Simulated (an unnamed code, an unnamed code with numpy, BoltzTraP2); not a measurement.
# MnCl2 (Scacchite): band edges, effective masses and transport, part 4 of 5

Wanted: the gap, valleys, effective masses and constant-relaxation-time transport of MnCl2 (Scacchite).

unnamed code; DFT PBEsol, scalar-relativistic, plane waves, PAW.

So far, gap on the ground-state mesh (eV): step 2 (a first look on a coarse mesh) 1.62; step 3 (rough relaxation) 1.45; step 4 (relaxing the structure) 1.47. The relaxed cell has a = 3.635, c = 18.755 Å (conventional setting).

The database entry behind the starting cell has ideal inner coordinates that were not refined, so it need not match the best structure at ambient conditions.

## (7) Curvature at the band edges

Central differences along 13 directions give the curvature at each extremum. Two step lengths are used, which the caption names.

File input.yaml:

```yaml
crystal:
  lattice:
    - [1.8174838969, 1.049324996, 6.2517730018]
    - [-1.8174838969, 1.049324996, 6.2517730018]
    - [0.0, -2.0986494553, 6.2517730919]
  atoms:
    - { symbol: Mn, position: [1.0, 0.0, 0.0], spin: 4.76 }
    - { symbol: Cl, position: [0.2599423109, 0.2599423109, 0.2599423109], spin: 0.14 }
    - { symbol: Cl, position: [0.7400576891, 0.7400576891, 0.7400576891], spin: 0.14 }
kpoints:
  mp_grid: { grid: [9, 9, 9] }
hamiltonian:
  xc: pbesol
scf:
  occupations: { method: gaussian, width: 0.01 }
  n_extra_bands: 9
output:
  eigenvalues: true
  populations: true
  eigenstates:
    kpoints:
      - [0.0, -0.5, -0.5]
      - [0.002314092, -0.502314092, -0.5]
      - [0.001336042, -0.498663958, -0.502672083]
      - [0.007960005, -0.492039995, -0.492039995]
      - [0.002581035, -0.500691586, -0.501889448]
      - [0.000691586, -0.502581035, -0.498110552]
      - [0.007264884, -0.496007737, -0.494371427]
      - [-0.003992263, -0.507264884, -0.505628573]
      [... 151 more points cut here ...]
magnetization:
  spin_polarized: true
checkpoint:
  read: start.run
  write: ck
  compress: false
  write_wavefunctions: false
  write_every: 100000
```

Started as:

```bash
$ dft run input.yaml --threads 2 --pin off --max-ram 5120MiB --backend cpu --events-out ev --progress --plain --runs-dir out
```

Numbers of over 12 decimals in the logs are rounded to 6 here.

The log of the run:

```text
[...]
Crystal: 3 atoms, lattice volume = 71.538 Å³
Basis set: ecut = 420 eV, 1371 PW (Γ), FFT grids on a1−a3, a2−a3, a3
Bands: 24, of which v1, the nominal top of the filled ones, is band 15 counted from 1 (14 counted from 0)
Symmetry: 12 space group operations
[...]
k-points: 85 of 729
[...]
SCF iter   2: F=-5993.342549 eV  HF=-5993.342549 eV  |F-HF|=1.55e-11  |Δ(HF+E_count)|=   5.32e-8  Δρ=1.56e-7 (↑1.56e-7 ↓1.34e-7)  dr2=5.50e-11  dr2_m=1.68e-12  M=5.000 μB ∫|m|=5.000 μB  ethr=1.00e-12  ⟨swp⟩=5.1  Hψ=14217  notcnv=0
SCF 1 converged in 2 iterations: F = -5993.342549 eV  dr2 = 5.50e-11
[...]
SCF converged after 2 iterations
Magnetization: 5.0000 μB (17.0000 up, 12.0000 down)
Absolute magnetization: 5.0000 μB (∫|ρ↑−ρ↓|, with the PAW one-centre terms)
[...]
Per-site moments (μB) at R_I (Å): [(4.331054, 1.035285), (0.123308, 1.035285), (0.123308, 1.035285)]
Free energy (F): -5993.342549 eV
[...]
Internal energy: -5993.342549 eV  (E = F + TS)
E sigma→0 (E₀):  -5993.342549 eV
Fermi energy:    5.220152 eV
[...]
--- Band table (eV; the first three rows and the last of 170) ---
  k-point 0 ↑: bands = [... 11 lower, 2.2814, 2.2920, 2.2920, 2.7331, 4.4604, 4.4604, 7.7791, 9.3934, ... 5 higher]
  k-point 1 ↑: bands = [... 11 lower, 2.2785, 2.4398, 2.6172, 2.8720, 4.2427, 4.4035, 8.2608, 9.9027, ... 5 higher]
  k-point 2 ↑: bands = [... 11 lower, 2.0679, 2.4261, 2.7847, 2.9628, 4.0064, 4.3206, 9.2566, 10.5678, ... 5 higher]
  k-point 84 ↓: bands = [... 11 lower, 2.2487, 6.3286, 6.4618, 6.7106, 7.3970, 7.5512, 10.1176, 10.4977, ... 5 higher]
--- Löwdin populations: 3 sites ---
  site symbol       q [e]    m [muB]
     0     Mn     13.8823     4.6215
     1     Cl      7.4806     0.1716
     2     Cl      7.4806     0.1716
  spilling = 0.005395 (of n_electrons = 29.000000)
```

The job ended after 11 s (2 threads of Arm Neoverse V2, shared host; peak memory 0.47 GiB; 22 s of CPU time).

This step gave:

| Item | Value |
| --- | --- |
| gap | 1.458 eV |
| least direct gap at the extrema | 1.523 eV |

Principal masses from central differences at 0.008 and 0.03 1/Å; none where several bands meet, where no mass tensor could be fitted or where the gap at the point is too small for a parabola. Band extrema:

```
      band  point    k1    k2    k3  valleys in the zone  degeneracy  E - E_VBM (eV)  direct gap there (eV)  m1 (m_e)  m2 (m_e)  m3 (m_e)  DOS mass of one valley (m_e)  conductivity mass (m_e)  non-parabolicity (1/eV)
conduction      F     0  -0.5  -0.5                    3           1           1.458                  1.523      0.75      2.49      5.73                           2.2                     1.57                        -
   valence      T  -0.5  -0.5  -0.5                    1           2               0                  1.866         -         -         -                             -                        -                        -
   valence      F     0  -0.5  -0.5                    3           1         -0.0651                  1.523     0.884      5.53      7.74                          3.36                     2.08                        -
```

Cartesian directions of the cell. Directional masses, by row:

```
      band  point  branch from the edge  offset from the edge (eV)  m along 100 (m_e)  m along 010 (m_e)  m along 001 (m_e)  m along 110 (m_e)  m along 101 (m_e)  m along 011 (m_e)  m along 111 (m_e)
conduction      F                     1                          0               1.73              0.924               4.02               2.53               3.11               1.63               4.02
   valence      T                     1                          0               3.14               3.15               16.6               3.14               5.28               5.92               4.07
   valence      T                     2                          0              0.583              0.583               16.6              0.583               1.13                1.1              0.873
   valence      F                     1                          0               2.52               1.13               6.17                4.6               3.92               1.96               5.79
   valence      F                     2                     0.0135               1.76               2.59               2.04               1.58               1.23               1.66               1.13
```

Band alignment, in eV, zero at the valence-band maximum:

```
              energy (eV)
conduction F         1.46
   valence T         0.00
   valence T         0.00
   valence F        -0.07
   valence F        -0.08
```

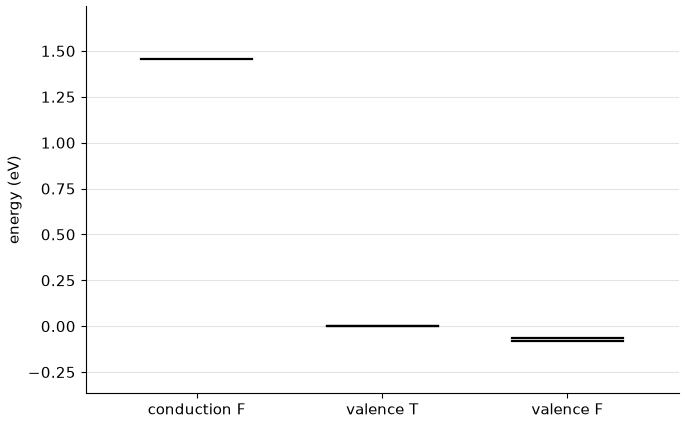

Band alignment.

The refined gap is 1.458 eV, 15 meV under the value on the ground-state mesh, which misses an extremum.

## (8) Transport from the interpolated bands

Boltzmann transport with one relaxation time: doping only moves the chemical potential, and τ drops out of the Seebeck and Hall coefficients.

This step: DFT PBEsol, scalar-relativistic, plane waves, PAW (unnamed code with numpy post-processing).

Numbers from this step:

| Quantity | Value |
| --- | --- |
| hole density-of-states mass at 300 K | 4.79 m_e, all valleys |
| electron density-of-states mass at 300 K | 3.2 m_e, all valleys; rough where light |
| gap used | 1.458 eV |

Rigid bands, constant relaxation time; rows that the mesh does not resolve are left out; y agrees with x. Transport, by row, the first 40 of 48 rows:

```
T (K)  doping (cm^-3, + holes)  mu - E_VBM (eV)  S x (uV/K)  S z (uV/K)  sigma/tau x (1/(Ω m s))  sigma/tau z (1/(Ω m s))  kappa_e/tau x (W/(m K s))  kappa_e/tau z (W/(m K s))  S² sigma/tau x (W/(m K² s))  S² sigma/tau z (W/(m K² s))  R_H, B along z (cm³/C)  Lorenz number (1e-8 V²/K²)  conductivity mass (m_e)  minority/majority carriers  mean S with tau ~ 1/DOS (uV/K)
  300                 -1.00e21            1.555       -99.9       -35.1                  2.03e19                  2.08e18                    1.22e14                    1.01e13                      2.03e11                       2.56e9                -0.00358                        1.98                     1.98                    2.00e-27                           -69.4
  300                 -3.00e20            1.493      -178.3        -123                  6.36e18                  1.04e18                    3.75e13                    3.89e12                      2.02e11                      1.57e10                 -0.0123                        1.91                     1.85                    7.20e-26                          -123.4
  300                 -1.00e20            1.455      -261.4      -212.1                  2.15e18                  4.00e17                    1.25e13                    1.40e12                      1.47e11                      1.80e10                 -0.0374                        1.87                      1.8                    9.60e-25                          -200.1
  300                 -3.00e19             1.42      -360.5      -313.6                  6.49e17                  1.26e17                    3.74e12                    4.31e11                      8.43e10                      1.24e10                  -0.125                        1.85                     1.78                    1.20e-23                          -296.9
  300                 -1.00e19             1.39      -453.7      -407.6                  2.17e17                  4.28e16                    1.25e12                    1.45e11                      4.46e10                       7.11e9                  -0.376                        1.84                     1.78                    1.20e-22                          -389.5
  300                 -3.00e18            1.359        -557      -511.1                  6.50e16                  1.29e16                    3.73e11                    4.36e10                      2.02e10                       3.37e9                   -1.25                        1.84                     1.77                    1.30e-21                          -492.5
  300                 -1.00e18             1.33      -651.5      -605.7                  2.17e16                  4.31e15                    1.24e11                    1.45e10                       9.21e9                       1.58e9                   -3.76                        1.84                     1.77                    1.20e-20                            -587
  300                 -1.00e17             1.27      -849.9      -804.1                  2.17e15                  4.31e14                    1.24e10                     1.45e9                       1.57e9                       2.79e8                   -37.6                        1.84                     1.77                    1.20e-18                          -785.3
  300                  1.00e17           0.2035       907.9        1004                  1.36e15                  1.08e14                     8.71e9                     1.10e9                       1.12e9                       1.09e8                    97.9                        2.19                     2.99                    1.20e-18                           829.9
  300                  1.00e18            0.144       709.6         806                  1.36e16                  1.08e15                    8.71e10                    1.10e10                       6.83e9                       7.05e8                    9.79                        2.19                        3                    1.20e-20                           631.5
  300                  3.00e18           0.1155         615       711.6                  4.07e16                  3.26e15                    2.61e11                    3.29e10                      1.54e10                       1.65e9                    3.26                        2.19                        3                    1.30e-21                             537
  300                  1.00e19           0.0842       511.6       608.6                  1.36e17                  1.09e16                    8.71e11                    1.09e11                      3.55e10                       4.03e9                   0.977                        2.19                        3                    1.20e-22                           433.5
  300                  3.00e19           0.0552         418         516                  4.06e17                  3.28e16                    2.61e12                    3.25e11                      7.09e10                       8.73e9                   0.325                        2.19                        3                    1.30e-23                           339.6
  300                  1.00e20            0.022       317.7       418.7                  1.34e18                  1.12e17                    8.73e12                    1.05e12                      1.36e11                      1.96e10                  0.0961                        2.21                     3.02                    1.10e-24                           238.6
  300                  3.00e20          -0.0118       232.8       336.3                  3.94e18                  3.61e17                    2.61e13                    2.93e12                      2.14e11                      4.08e10                  0.0308                        2.22                     3.07                    9.60e-26                           150.8
  300                  1.00e21          -0.0578       157.7       239.7                  1.23e19                  1.56e18                    8.00e13                    9.04e12                      3.06e11                      8.94e10                 0.00799                        2.16                     3.23                    4.90e-27                            70.5
  600                 -1.00e21            1.533      -156.8       -80.8                  1.90e19                  1.52e18                    1.89e14                    1.01e13                      4.67e11                       9.90e9                 -0.0035                        1.64                     2.14                    1.40e-13                          -120.9
  600                 -3.00e20            1.447      -252.9        -180                  5.92e18                  6.36e17                    5.68e13                    3.38e12                      3.78e11                      2.06e10                 -0.0119                        1.57                     2.03                    2.40e-12                            -206
  600                 -1.00e20            1.384      -344.8      -273.6                  1.99e18                  2.35e17                    1.90e13                    1.17e12                      2.37e11                      1.76e10                  -0.036                        1.55                        2                    2.50e-11                          -293.8
  600                 -3.00e19            1.319      -447.4        -377                  6.00e17                  7.30e16                    5.71e12                    3.54e11                      1.20e11                      1.04e10                   -0.12                        1.54                     1.99                    2.90e-10                            -395
  600                 -1.00e19            1.261      -541.8      -471.5                  2.00e17                  2.46e16                    1.90e12                    1.18e11                      5.88e10                       5.47e9                  -0.362                        1.54                     1.99                     2.70e-9                          -488.9
  600                 -3.00e18            1.199      -645.4      -575.3                  6.01e16                  7.40e15                    5.71e11                    3.55e10                      2.50e10                       2.45e9                   -1.21                        1.54                     1.99                     3.00e-8                          -592.4
  600                 -1.00e18            1.142      -740.1      -669.9                  2.00e16                  2.47e15                    1.90e11                    1.18e10                      1.10e10                       1.11e9                   -3.62                        1.54                     1.99                     2.70e-7                            -687
  600                 -1.00e17            1.023      -938.4      -868.3                  2.00e15                  2.47e14                    1.92e10                     1.21e9                       1.77e9                       1.86e8                   -36.2                        1.55                     1.99                     2.70e-5                          -885.3
  600                  1.00e17           0.4785        1014        1073                  1.07e15                  1.67e14                     8.85e9                     1.28e9                       1.10e9                       1.92e8                    75.1                        1.37                     3.67                     2.70e-5                           939.9
  600                  1.00e18           0.3595         816       874.6                  1.07e16                  1.67e15                    8.58e10                    1.24e10                       7.10e9                       1.28e9                    7.51                        1.33                     3.68                     2.70e-7                           741.8
  600                  3.00e18           0.3027       721.3         780                  3.20e16                  5.01e15                    2.57e11                    3.73e10                      1.66e10                       3.05e9                     2.5                        1.33                     3.68                     3.00e-8                           647.1
  600                  1.00e19           0.2403       617.6       676.2                  1.07e17                  1.67e16                    8.57e11                    1.24e11                      4.07e10                       7.64e9                    0.75                        1.33                     3.68                     2.70e-9                           543.5
  600                  3.00e19           0.1833       523.2       581.5                  3.19e17                  5.02e16                    2.57e12                    3.73e11                      8.74e10                      1.70e10                   0.249                        1.33                     3.68                    3.00e-10                           449.2
  600                  1.00e20           0.1202       420.1       477.5                  1.06e18                  1.68e17                    8.48e12                    1.24e12                      1.87e11                      3.84e10                  0.0741                        1.33                     3.69                    2.60e-11                           346.8
  600                  3.00e20            0.061       327.4       382.1                  3.14e18                  5.13e17                    2.49e13                    3.71e12                      3.36e11                      7.48e10                  0.0241                        1.31                     3.73                    2.80e-12                           255.9
  600                  1.00e21           -0.009         229       275.6                  1.00e19                  1.78e18                    7.70e13                    1.24e13                      5.27e11                      1.35e11                 0.00659                        1.27                     3.86                    2.20e-13                           164.8
  900                 -1.00e21            1.497      -190.2        -114                  1.73e19                  1.12e18                    2.09e14                    8.82e12                      6.27e11                      1.46e10                -0.00343                        1.33                     2.36                     9.30e-9                          -154.7
  900                 -3.00e20            1.384      -291.1      -216.1                  5.40e18                  4.30e17                    6.36e13                    2.84e12                      4.57e11                      2.01e10                 -0.0117                        1.29                     2.26                     1.30e-7                          -250.5
  900                 -1.00e20            1.293      -384.9      -310.4                  1.82e18                  1.54e17                    2.13e13                    9.65e11                      2.69e11                      1.48e10                 -0.0352                        1.28                     2.23                     1.30e-6                          -342.4
  900                 -3.00e19            1.198      -488.3        -414                  5.47e17                  4.74e16                    6.41e12                    2.94e11                      1.31e11                       8.13e9                  -0.118                        1.28                     2.22                     1.50e-5                          -445.1
  900                 -1.00e19            1.112      -582.7      -508.4                  1.83e17                  1.59e16                    2.18e12                    1.05e11                      6.20e10                       4.12e9                  -0.353                         1.3                     2.22                     1.30e-4                          -539.4
  900                 -3.00e18            1.018        -685      -609.3                  5.49e16                  4.80e15                    7.79e11                    5.52e10                      2.58e10                       1.78e9                   -1.17                        1.56                     2.21                      0.0015                          -642.4
  900                 -1.00e18            0.934      -767.9      -679.5                  1.86e16                  1.64e15                    6.24e11                    8.60e10                      1.10e10                       7.58e8                   -3.42                        3.81                      2.2                       0.013                          -731.8
  900                 -1.00e17           0.7982      -592.9      -243.7                  3.87e15                  4.09e14                    2.00e12                    3.08e11                       1.36e9                     24300000                   -11.4                        58.8                        -                        0.43                          -741.5
```

[end of part 4 of 5]

[Launcher and loader lines and one remark on files are left out of these logs.]

[Logs are printed without paths, hosts, clocks, repeated set-up lines and the standing remarks that a program may print on its own settings, such as how far it seeks lower states.]

[Hosts, paths, dates, database ids (printed as entryN), source tags and the programs' standing remarks are cut or masked in the printed files.]
